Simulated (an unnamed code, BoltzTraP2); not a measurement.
# Strain and the band edges of TlCl

What does a small strain do to the gap and valleys of TlCl? The cell was relaxed beforehand at this level; its volume lies 12.0 % under that of the starting entry.

Calculated with the unnamed code; DFT LDA, scalar-relativistic, plane waves, PAW.

### Step 1. The structure

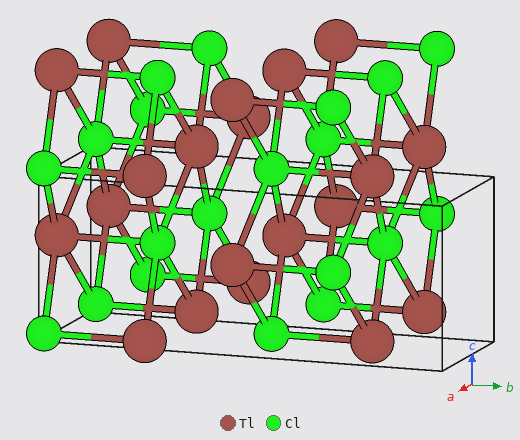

The starting structure, seen slightly off an axis (thallium brown, chlorine green). 2×1×2 cells are drawn. This picture shows the conventional cell, with its axes. Some periodic images of atoms are drawn too.

### Step 2. Tight relaxation

The runs that follow take small differences, which need a base closer to rest than an ordinary relaxation gives.

The input, input.yaml:

```yaml
crystal:
  lattice:
    - [2.0520065927, -5.7960698111, 0.0]
    - [2.0520065927, 5.7960698111, 0.0]
    - [0.0, 0.0, 4.5570318623]
  atoms:
    - { symbol: Tl, position: [0.391191436, 0.608808564, 0.75] }
    - { symbol: Tl, position: [0.608808564, 0.391191436, 0.25] }
    - { symbol: Cl, position: [0.8586751374, 0.1413248626, 0.25] }
    - { symbol: Cl, position: [0.1413248626, 0.8586751374, 0.75] }
kpoints:
  mp_grid: { grid: [8, 8, 6] }
hamiltonian:
  xc: lda
scf:
  occupations: { method: fixed }
output:
  forces: true
  stress: true
  eigenvalues: true
relax:
  adjacent_minimum: "off"
  f_tol: 0.001
  max_steps: 60
  cell: { stress_tol: 0.01 }
```

Run with:

```console
dft run input.yaml --threads 2 --pin off --max-ram 5120MiB --backend cpu --events-out ev --progress --plain --runs-dir out
```

Numbers of over 12 decimals in the logs are rounded to 6 here.

Output:

```text
Engine: dft, x86_64-unknown-linux-gnu
Pseudopotentials: kind: paw
Pseudopotential: Tl, paw, valence charge 13, recommended cutoff 420 eV (normal), Tl.paw
Pseudopotential: Cl, paw, valence charge 7, recommended cutoff 420 eV (normal), Cl.paw
Functional definition: SPW92
  exchange = slater_x
  correlation = pw_c
Crystal: 4 atoms, lattice volume = 108.399 Å³
Basis set: ecut = 420 eV, 2107 PW (Γ)
[...]
cell:  # Å, volume = 108.3657 Å³
    - [2.047189, -5.793206, 0.0]
    - [2.047189, 5.793206, 0.0]
    - [0.0, 0.0, 4.568621]
  atoms:
    - { symbol: Tl, position: [0.391223, 0.608777, 0.750000] }
    - { symbol: Tl, position: [0.608777, 0.391223, 0.25] }
    - { symbol: Cl, position: [0.858845, 0.141155, 0.25] }
    - { symbol: Cl, position: [0.141155, 0.858845, 0.750000] }
[key lines of the parts left out:]
SCF converged after 5 iterations
Free energy (F): -24384.898266 eV
Fermi energy:    5.538396 eV
P = ⅓ Tr σ = 0.0002 GPa (0.002 kbar)
```

Elapsed: 15 s, on 2 threads of Intel Xeon Platinum 8559C (Emerald Rapids), shared host; peak memory 0.53 GiB; 30 s of CPU time.

The steps of the relaxation:

| step | energy less that of the first step (eV) | largest force component (eV/Å) | pressure (GPa) | volume (Å³) |
| --- | --- | --- | --- | --- |
| 1 | 0.0000 | 0.0005 | 0.00 | 108.40 |
| 2 | 0.0000 | 0.0006 | 0.00 | 108.40 |
| 3 | 0.0000 | 0.0009 | 0.00 | 108.38 |
| 4 | 0.0000 | 0.0037 | 0.01 | 108.34 |
| 5 | 0.0000 | 0.0003 | 0.00 | 108.37 |
| 6* | 0.0000 | 0.0003 | 0.00 | 108.37 |

Relaxation steps marked * repeat the geometry before them on a plane-wave basis chosen anew for their cell, so energy and pressure can jump there. Relaxation step 4 was tried and not accepted.

Forces are held to the 8 operations that the run works with; a distortion that breaks them can't arise in this run.

| conventional cell, symmetrised | before | after | change |
| --- | --- | --- | --- |
| a (Å) | 4.104 | 4.094 | -0.2 % |
| b (Å) | 11.592 | 11.586 | -0.0 % |
| c (Å) | 4.557 | 4.569 | +0.3 % |
| volume (Å³/atom) | 27.10 | 27.09 | -0.0 % |

The relaxed structure:

```xyz
4
Lattice="2.0472 -5.7932 0.0000 2.0472 5.7932 0.0000 0.0000 0.0000 4.5686" Properties=species:S:1:pos:R:3 pbc="T T T"
Tl    2.0472    1.2603    3.4265
Tl    2.0472   -1.2603    1.1422
Cl    2.0472   -4.1577    1.1422
Cl    2.0472    4.1577    3.4265
```

Numbers from this step:

* free energy: -24384.8983 eV
* pressure: 2.05e-4 GPa
* energy per atom: -6096.2246 eV
* volume per atom: 27.09 Å³
* VBM k: -0.5, -0.5, 0.3333
* CBM k: -0.5, -0.5, 0.3333
* gap on the ground-state mesh: 2.074 eV
* direct gap on the ground-state mesh: 2.074 eV

### Step 3. Effective masses

Central differences along 13 directions give the curvature at each extremum. Two step lengths are used, which the caption names.

The input, input.yaml:

```yaml
crystal:
  lattice:
    - [2.0471888316, -5.7932057041, 0.0]
    - [2.0471888316, 5.7932057041, 0.0]
    - [0.0, 0.0, 4.5686213873]
  atoms:
    - { symbol: Tl, position: [0.3912231973, 0.6087768027, 0.75] }
    - { symbol: Tl, position: [0.6087768027, 0.3912231973, 0.25] }
    - { symbol: Cl, position: [0.8588454495, 0.1411545505, 0.25] }
    - { symbol: Cl, position: [0.1411545505, 0.8588454495, 0.75] }
kpoints:
  mp_grid: { grid: [8, 8, 6] }
hamiltonian:
  xc: lda
scf:
  occupations: { method: gaussian, width: 0.01 }
  n_extra_bands: 10
output:
  eigenvalues: true
  eigenstates:
    kpoints:
      - [0.216043459, 0.216043459, 0.0]
      - [0.218650021, 0.218650021, 0.0]
      - [0.208667321, 0.223419598, 0.0]
      - [0.216043459, 0.216043459, 0.005816949]
      - [0.212670859, 0.223102294, 0.0]
      - [0.223102294, 0.212670859, 0.0]
      - [0.217886577, 0.217886577, 0.004113204]
      - [0.217886577, 0.217886577, -0.004113204]
      [... 204 more points cut here ...]
checkpoint:
  read: start.run
  write: ck
  compress: false
  write_wavefunctions: false
  write_every: 100000
```

Output:

```text
[...]
Crystal: 4 atoms, lattice volume = 108.366 Å³
Basis set: ecut = 420 eV, 2091 PW (Γ)
Bands: 30, of which v1, the nominal top of the filled ones, is band 20 counted from 1 (19 counted from 0)
Symmetry: 8 space group operations
[...]
k-points: 84 of 384
[...]
--- Band table (eV; the first three rows and the last of 84) ---
  k-point 0: bands = [... 16 lower, 3.3233, 3.4129, 3.4801, 4.2207, 10.3097, 11.0749, 11.6109, 11.8359, ... 6 higher]
  k-point 1: bands = [... 16 lower, 3.4201, 3.5677, 3.8454, 4.3869, 9.9714, 10.4447, 11.2882, 11.8869, ... 6 higher]
  k-point 2: bands = [... 16 lower, 3.6383, 3.7396, 4.6362, 5.0330, 8.9252, 10.0907, 10.7866, 10.9051, ... 6 higher]
  k-point 83: bands = [... 16 lower, 3.8291, 3.8291, 5.3150, 5.3150, 7.9406, 7.9406, 11.2153, 11.2153, ... 6 higher]
[key lines of the parts left out:]
SCF converged after 3 iterations
Free energy (F): -24384.898266 eV
Fermi energy:    6.575337 eV
```

The job ended after 8.3 s (2 threads; peak memory 0.61 GiB).

Numbers from this step:

```yaml
gap: 1.922 eV
least_direct_gap_at_the_extrema: 1.922 eV
```

Principal masses from central differences at 0.008 and 0.03 1/Å; none where several bands meet, where no mass tensor could be fitted or where the gap at the point is too small for a parabola. Band extrema:

```csv
band,point,k1,k2,k3,valleys in the zone,degeneracy,E - E_VBM (eV),direct gap there (eV),m1 (m_e),m2 (m_e),m3 (m_e),DOS mass of one valley (m_e),conductivity mass (m_e),non-parabolicity (1/eV)
conduction,Γ-SIGMA_0 0.77,0.216,0.216,0,2,1,1.936,2.372,0.267,0.309,0.321,0.298,0.297,-
conduction,"(-0.5,0.5,0.38)",-0.5,-0.5,0.3795,2,1,1.922,1.922,0.186,0.308,0.312,0.261,0.253,-
valence,"(-0.5,0.5,0.38)",-0.5,-0.5,0.3814,2,1,0,1.922,0.24,0.55,0.649,0.441,0.398,-
valence,Γ-SIGMA_0 0.98,0.2763,0.2763,0,2,1,-0.186,2.553,0.201,0.485,0.857,0.437,0.366,-
```

The refined gap is 1.922 eV, 152 meV under the value on the ground-state mesh, which misses an extremum. Spin–orbit coupling is left out, and with these heavy atoms it can move the edges and change the masses.

### Step 4. Strained cell: uniform, +0.5 %

Uniform scaling of the cell gives the volume potentials and the stiffness against it.

The cell differs from the one that the last finished run ended in (a 6.144 → 6.175 Å, b 6.144 → 6.175 Å, c 4.569 → 4.591 Å).

The input, input.yaml:

```yaml
crystal:
  lattice:
    - [2.0574247758, -5.8221717326, 0.0]
    - [2.0574247758, 5.8221717326, 0.0]
    - [0.0, 0.0, 4.5914644942]
  atoms:
    - { symbol: Tl, position: [0.3912231973, 0.6087768027, 0.75] }
    - { symbol: Tl, position: [0.6087768027, 0.3912231973, 0.25] }
    - { symbol: Cl, position: [0.8588454495, 0.1411545505, 0.25] }
    - { symbol: Cl, position: [0.1411545505, 0.8588454495, 0.75] }
kpoints:
  mp_grid: { grid: [6, 6, 6] }
hamiltonian:
  xc: lda
scf:
  occupations: { method: gaussian, width: 0.01 }
  n_extra_bands: 7
output:
  forces: true
  stress: true
  eigenvalues: true
  eigenstates:
    kpoints:
      - [-0.216043459, -0.216043459, 0.0]
      - [0.5, 0.5, -0.379521666]
      - [0.5, 0.5, -0.38137157]
  write_potential: true
  volumetric_format: npy
relax:
  adjacent_minimum: "off"
  f_tol: 0.002
  max_steps: 30
```

Output:

```text
[...]
--- Relaxed structure (3 steps of the walk, 3 accepted, 0 SCFs on fresh bases) ---
  F+E_penalty+E_count = -24384.89603778 eV   max|allowed force component| = 8.351e-4 eV/Å
  atoms:
    - { symbol: Tl, position: [0.390375, 0.609625, 0.75] }
    - { symbol: Tl, position: [0.609625, 0.390375, 0.25] }
    - { symbol: Cl, position: [0.859082, 0.140918, 0.25] }
    - { symbol: Cl, position: [0.140918, 0.859082, 0.75] }
[key lines of the parts left out:]
SCF converged after 5 iterations
Free energy (F): -24384.896038 eV
Fermi energy:    6.383767 eV
P = ⅓ Tr σ = -0.4323 GPa (-4.323 kbar)
```

Wall time 6.6 s (2 threads); peak memory 0.49 GiB; 13 s of CPU time.

Step by step:

```csv
step,energy less that of the first step (eV),largest force component (eV/Å)
1,0.0000,0.0298
2,-0.0003,0.0046
3,-0.0003,0.0008
```

The run keeps the 8 symmetry operations that it works with, so distortions that break them were not tested.

The relaxed structure:

```xyz
4
Lattice="2.0574 -5.8222 0.0000 2.0574 5.8222 0.0000 0.0000 0.0000 4.5915" Properties=species:S:1:pos:R:3 pbc="T T T"
Tl    2.0574    1.2765    3.4436
Tl    2.0574   -1.2765    1.1479
Cl    2.0574   -4.1813    1.1479
Cl    2.0574    4.1813    3.4436
```

From the run's Fermi level; bands 1 to 20 are filled. Levels at the listed points:

| k1 | k2 | k3 | band 18 (eV) | band 19 (eV) | band 20 (eV) | band 21 (eV) | band 22 (eV) | band 23 (eV) |
| --- | --- | --- | --- | --- | --- | --- | --- | --- |
| -0.216 | -0.216 | 0 | -2.758 | -1.602 | -1.428 | 0.9861 | 2.149 | 2.585 |
| 0.5 | 0.5 | -0.3795 | -2.72 | -1.626 | -0.9871 | 0.9698 | 1.946 | 4.738 |
| 0.5 | 0.5 | -0.3814 | -2.721 | -1.621 | -0.9865 | 0.9694 | 1.938 | 4.738 |

The pressure is -0.43 GPa.

First to last step the energy falls by 0.000 eV; the largest move, 0.010 Å, is that of Tl1 and 1 other atom alike.

### Step 5. Strained cell: uniform, -0.5 %

The opposite sign, so that central differences cancel the even orders.

The cell differs from the one that the last finished run ended in (a 6.175 → 6.114 Å, b 6.175 → 6.114 Å, c 4.591 → 4.546 Å).

Changes to input.yaml since step 4:

```diff
@@ -2,5 +2,5 @@
   lattice:
-    - [2.0574247758, -5.8221717326, 0.0]
-    - [2.0574247758, 5.8221717326, 0.0]
-    - [0.0, 0.0, 4.5914644942]
+    - [2.0369528875, -5.7642396755, 0.0]
+    - [2.0369528875, 5.7642396755, 0.0]
+    - [0.0, 0.0, 4.5457782803]
   atoms:
```

Output:

```text
[...]
Crystal: 4 atoms, lattice volume = 106.748 Å³
Basis set: ecut = 420 eV, 2083 PW (Γ)
Bands: 27, of which v1, the nominal top of the filled ones, is band 20 counted from 1 (19 counted from 0)
Symmetry: 8 space group operations
[...]
k-points: 52 of 216
[...]
--- Relaxed structure (3 steps of the walk, 3 accepted, 0 SCFs on fresh bases) ---
  F+E_penalty+E_count = -24384.89593298 eV   max|allowed force component| = 7.058e-4 eV/Å
  atoms:
    - { symbol: Tl, position: [0.392033, 0.607967, 0.75] }
    - { symbol: Tl, position: [0.607967, 0.392033, 0.25] }
    - { symbol: Cl, position: [0.858600, 0.141400, 0.25] }
    - { symbol: Cl, position: [0.141400, 0.858600, 0.75] }
[key lines of the parts left out:]
SCF converged after 4 iterations
Free energy (F): -24384.895933 eV
Fermi energy:    6.772218 eV
P = ⅓ Tr σ = 0.4744 GPa (4.744 kbar)
```

The job ended after 6 s (2 threads; peak memory 0.49 GiB).

Step by step:

```
step  energy less that of the first step (eV)  largest force component (eV/Å)
   1                                   0.0000                          0.0315
   2                                  -0.0003                          0.0024
   3                                  -0.0003                          0.0007
```

The run keeps the 8 symmetry operations that it works with, so distortions that break them were not tested.

The relaxed structure:

```
Tl Cl
1.0
     2.03695   -5.76424    0.00000
     2.03695    5.76424    0.00000
     0.00000    0.00000    4.54578
Tl Cl
2 2
Direct
  0.39203 0.60797 0.75000
  0.60797 0.39203 0.25000
  0.85860 0.14140 0.25000
  0.14140 0.85860 0.75000
```

From the run's Fermi level; bands 1 to 20 are filled. Levels at the listed points:

| k1 | k2 | k3 | band 18 (eV) | band 19 (eV) | band 20 (eV) | band 21 (eV) | band 22 (eV) | band 23 (eV) |
| --- | --- | --- | --- | --- | --- | --- | --- | --- |
| -0.216 | -0.216 | 0 | -2.828 | -1.626 | -1.38 | 0.9488 | 2.138 | 2.536 |
| 0.5 | 0.5 | -0.3795 | -2.789 | -1.651 | -0.9508 | 0.9391 | 2.002 | 4.779 |
| 0.5 | 0.5 | -0.3814 | -2.788 | -1.647 | -0.9511 | 0.9398 | 1.994 | 4.779 |

The pressure is 0.47 GPa.

First to last step the energy falls by 0.000 eV; the largest move, 0.009 Å, is that of Tl1 and 1 other atom alike.

### Step 6. Strained cell: along x, +0.5 %

A stretch along x gives the potentials and stresses for that axis.

The cell differs from the one that the last finished run ended in (a 6.114 → 6.148 Å, b 6.114 → 6.148 Å, c 4.546 → 4.569 Å).

Changes to input.yaml since step 5:

```diff
@@ -2,5 +2,5 @@
   lattice:
-    - [2.0369528875, -5.7642396755, 0.0]
-    - [2.0369528875, 5.7642396755, 0.0]
-    - [0.0, 0.0, 4.5457782803]
+    - [2.0574247758, -5.7932057041, 0.0]
+    - [2.0574247758, 5.7932057041, 0.0]
+    - [0.0, 0.0, 4.5686213873]
   atoms:
```

Output:

```text
[...]
Crystal: 4 atoms, lattice volume = 108.908 Å³
Basis set: ecut = 420 eV, 2115 PW (Γ)
Bands: 27, of which v1, the nominal top of the filled ones, is band 20 counted from 1 (19 counted from 0)
Symmetry: 8 space group operations
[...]
k-points: 52 of 216
[...]
--- Relaxed structure (2 steps of the walk, 2 accepted, 0 SCFs on fresh bases) ---
  F+E_penalty+E_count = -24384.89797755 eV   max|allowed force component| = 1.039e-3 eV/Å
  atoms:
    - { symbol: Tl, position: [0.390914, 0.609086, 0.75] }
    - { symbol: Tl, position: [0.609086, 0.390914, 0.25] }
    - { symbol: Cl, position: [0.859131, 0.140869, 0.25] }
    - { symbol: Cl, position: [0.140869, 0.859131, 0.75] }
[key lines of the parts left out:]
SCF converged after 6 iterations
Free energy (F): -24384.897978 eV
Fermi energy:    6.508544 eV
P = ⅓ Tr σ = -0.1425 GPa (-1.425 kbar)
```

It took 4.5 s on 2 threads; peak memory 0.49 GiB.

Hardly anything moved in the relaxation; the energy changed by under 0.2 meV an atom.

From the run's Fermi level; bands 1 to 20 are filled. Levels at the listed points:

```csv
k1,k2,k3,band 18 (eV),band 19 (eV),band 20 (eV),band 21 (eV),band 22 (eV),band 23 (eV)
-0.216,-0.216,0,-2.775,-1.604,-1.402,0.9863,2.167,2.574
0.5,0.5,-0.3795,-2.739,-1.64,-0.9732,0.9541,1.965,4.745
0.5,0.5,-0.3814,-2.737,-1.636,-0.9731,0.9541,1.958,4.741
```

### Step 7. Strained cell: along x, -0.5 %

The opposite sign, so that central differences cancel the even orders.

The cell differs from the one that the last finished run ended in (γ 140.9 → 141.3°; other edges change by under 0.2 %).

Changes to input.yaml since step 6:

```diff
@@ -2,4 +2,4 @@
   lattice:
-    - [2.0574247758, -5.7932057041, 0.0]
-    - [2.0574247758, 5.7932057041, 0.0]
+    - [2.0369528875, -5.7932057041, 0.0]
+    - [2.0369528875, 5.7932057041, 0.0]
     - [0.0, 0.0, 4.5686213873]
```

Output:

```text
[...]
Crystal: 4 atoms, lattice volume = 107.824 Å³
Basis set: ecut = 420 eV, 2091 PW (Γ)
Bands: 27, of which v1, the nominal top of the filled ones, is band 20 counted from 1 (19 counted from 0)
Symmetry: 8 space group operations
[...]
k-points: 52 of 216
[...]
--- Relaxed structure (2 steps of the walk, 2 accepted, 0 SCFs on fresh bases) ---
  F+E_penalty+E_count = -24384.89795034 eV   max|allowed force component| = 1.049e-3 eV/Å
  atoms:
    - { symbol: Tl, position: [0.391549, 0.608451, 0.75] }
    - { symbol: Tl, position: [0.608451, 0.391549, 0.25] }
    - { symbol: Cl, position: [0.858555, 0.141445, 0.25] }
    - { symbol: Cl, position: [0.141445, 0.858555, 0.75] }
[key lines of the parts left out:]
SCF converged after 5 iterations
Free energy (F): -24384.897950 eV
Fermi energy:    6.642390 eV
P = ⅓ Tr σ = 0.1454 GPa (1.454 kbar)
```

It took 4.3 s on 2 threads; peak memory 0.49 GiB.

No atom moved by 0.005 Å in the relaxation.

From the run's Fermi level; bands 1 to 20 are filled. Levels at the listed points:

| k1 | k2 | k3 | band 18 (eV) | band 19 (eV) | band 20 (eV) | band 21 (eV) | band 22 (eV) | band 23 (eV) |
| --- | --- | --- | --- | --- | --- | --- | --- | --- |
| -0.216 | -0.216 | 0 | -2.809 | -1.622 | -1.406 | 0.9494 | 2.122 | 2.548 |
| 0.5 | 0.5 | -0.3795 | -2.759 | -1.636 | -0.9636 | 0.954 | 1.982 | 4.76 |
| 0.5 | 0.5 | -0.3814 | -2.759 | -1.631 | -0.9635 | 0.9543 | 1.975 | 4.76 |

### Step 8. Strained cell: along y, +0.5 %

A stretch along y gives the potentials and stresses for that axis.

The cell differs from the one that the last finished run ended in (a 6.141 → 6.172 Å, b 6.141 → 6.172 Å).

Changes to input.yaml since step 7:

```diff
@@ -2,4 +2,4 @@
   lattice:
-    - [2.0369528875, -5.7932057041, 0.0]
-    - [2.0369528875, 5.7932057041, 0.0]
+    - [2.0471888316, -5.8221717326, 0.0]
+    - [2.0471888316, 5.8221717326, 0.0]
     - [0.0, 0.0, 4.5686213873]
```

Output:

```text
[...]
Crystal: 4 atoms, lattice volume = 108.908 Å³
Basis set: ecut = 420 eV, 2119 PW (Γ)
Bands: 27, of which v1, the nominal top of the filled ones, is band 20 counted from 1 (19 counted from 0)
Symmetry: 8 space group operations
[...]
k-points: 52 of 216
[...]
--- Relaxed structure (3 steps of the walk, 3 accepted, 0 SCFs on fresh bases) ---
  F+E_penalty+E_count = -24384.89790536 eV   max|allowed force component| = 2.860e-4 eV/Å
  atoms:
    - { symbol: Tl, position: [0.390966, 0.609034, 0.75] }
    - { symbol: Tl, position: [0.609034, 0.390966, 0.25] }
    - { symbol: Cl, position: [0.858246, 0.141754, 0.25] }
    - { symbol: Cl, position: [0.141754, 0.858246, 0.75] }
[key lines of the parts left out:]
SCF converged after 5 iterations
Free energy (F): -24384.897905 eV
Fermi energy:    6.511429 eV
P = ⅓ Tr σ = -0.1367 GPa (-1.367 kbar)
```

The job ended after 5.9 s (2 threads; peak memory 0.49 GiB).

From the run's Fermi level; bands 1 to 20 are filled. Levels at the listed points:

```csv
k1,k2,k3,band 18 (eV),band 19 (eV),band 20 (eV),band 21 (eV),band 22 (eV),band 23 (eV)
-0.216,-0.216,0,-2.784,-1.616,-1.393,0.9729,2.149,2.593
0.5,0.5,-0.3795,-2.739,-1.635,-0.9781,0.9663,1.973,4.728
0.5,0.5,-0.3814,-2.74,-1.631,-0.9778,0.9663,1.966,4.728
```

### Step 9. Strained cell: along y, -0.5 %

The same strain reversed: the difference of the two runs gives the linear term.

The cell differs from the one that the last finished run ended in (a 6.172 → 6.117 Å, b 6.172 → 6.117 Å, γ 141.3 → 140.9°).

Changes to input.yaml since step 8:

```diff
@@ -2,4 +2,4 @@
   lattice:
-    - [2.0471888316, -5.8221717326, 0.0]
-    - [2.0471888316, 5.8221717326, 0.0]
+    - [2.0471888316, -5.7642396755, 0.0]
+    - [2.0471888316, 5.7642396755, 0.0]
     - [0.0, 0.0, 4.5686213873]
```

Output:

```text
[...]
Crystal: 4 atoms, lattice volume = 107.824 Å³
Basis set: ecut = 420 eV, 2091 PW (Γ)
Bands: 27, of which v1, the nominal top of the filled ones, is band 20 counted from 1 (19 counted from 0)
Symmetry: 8 space group operations
[...]
k-points: 52 of 216
[...]
--- Relaxed structure (3 steps of the walk, 3 accepted, 0 SCFs on fresh bases) ---
  F+E_penalty+E_count = -24384.89792236 eV   max|allowed force component| = 1.459e-4 eV/Å
  atoms:
    - { symbol: Tl, position: [0.391466, 0.608534, 0.750000] }
    - { symbol: Tl, position: [0.608534, 0.391466, 0.25] }
    - { symbol: Cl, position: [0.859461, 0.140539, 0.25] }
    - { symbol: Cl, position: [0.140539, 0.859461, 0.750000] }
[key lines of the parts left out:]
SCF converged after 5 iterations
Free energy (F): -24384.897922 eV
Fermi energy:    6.640363 eV
P = ⅓ Tr σ = 0.1448 GPa (1.448 kbar)
```

Run time: 5.9 s. Hardware: 2 threads; peak memory 0.49 GiB.

From the run's Fermi level; bands 1 to 20 are filled. Levels at the listed points:

```csv
k1,k2,k3,band 18 (eV),band 19 (eV),band 20 (eV),band 21 (eV),band 22 (eV),band 23 (eV)
-0.216,-0.216,0,-2.8,-1.61,-1.416,0.9625,2.139,2.529
0.5,0.5,-0.3795,-2.757,-1.641,-0.9585,0.9413,1.973,4.777
0.5,0.5,-0.3814,-2.756,-1.637,-0.9586,0.9415,1.966,4.773
```

(Part 1 of 2 ends here.)

[Launcher and loader lines and one remark on files are left out of these logs.]

[Logs are printed without paths, hosts, clocks, repeated set-up lines and the standing remarks that a program may print on its own settings, such as how far it seeks lower states.]

[Hosts, paths, dates, database ids (printed as entryN), source tags and the programs' standing remarks are cut or masked in the printed files.]
